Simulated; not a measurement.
System: SnF₄, space group I4/mmm (No. 139).

Starting cell:
```yaml
crystal:
  lattice:
    - [-2.03113, 2.03113, 3.83515]
    - [2.03113, -2.03113, 3.83515]
    - [2.03113, 2.03113, -3.83515]
  atoms:
    - { symbol: Sn, position: [0.00000, 0.00000, 0.00000] }
    - { symbol: F, position: [0.24625, 0.24625, 0.00000] }
    - { symbol: F, position: [0.75375, 0.75375, 0.00000] }
    - { symbol: F, position: [0.50000, 0.00000, 0.50000] }
    - { symbol: F, position: [0.00000, 0.50000, 0.50000] }
```

Method: Born effective charges by linear response at the zone centre, in units of the proton charge, Cartesian axes of the given cell; DFT, PBE, plane waves, PAW. Level: PBE, no spin polarisation.

```csv
setting,value
periodic directions,3
potentials,PAW
wave cutoff,420 eV
k mesh,8×8×8
```

Describe the result: the mean Born effective charge of each atom. The cases: Sn; F 1; F 2; F 3; F 4.

The largest in size is that of Sn, 4.08 e, and the charges add up to 0.00 e. F 3 and F 4 are equally anisotropic; for F 3: its diagonal components run from −2.31 to −0.63 e. The Born charge xx, in e, is 4.382 for Sn, −0.719 for F 1, −0.719 for F 2, −0.632 for F 3 and −2.311 for F 4. The Born charge zz, in e, is 3.478 for Sn, −1.093 for F 1, −1.093 for F 2, −0.646 for F 3 and −0.646 for F 4.

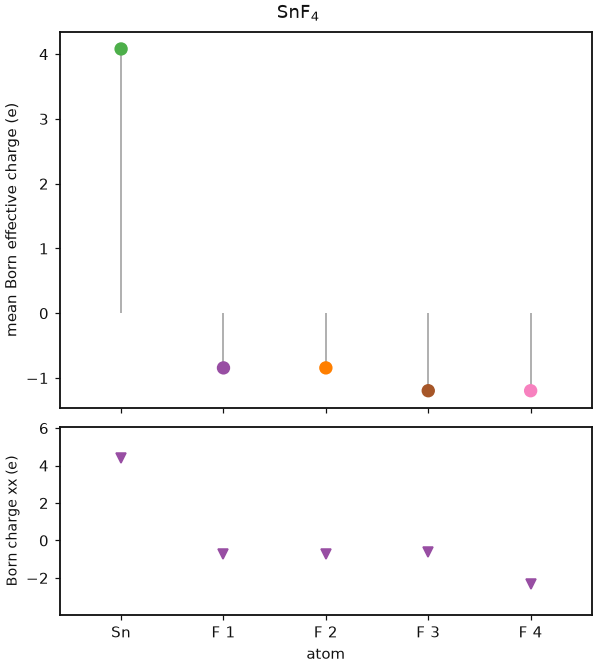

The run behind this (5 atoms in its input) took 54 s on 2 threads of AMD EPYC 7R13 (Zen 3), with a peak memory of 1.2 GiB. Launch command: `dft run input.yaml --threads 2 --pin off --max-ram 29491MiB --backend cpu --events-out ev --progress --plain --runs-dir out`. The host was shared with other jobs. The program was a development build.
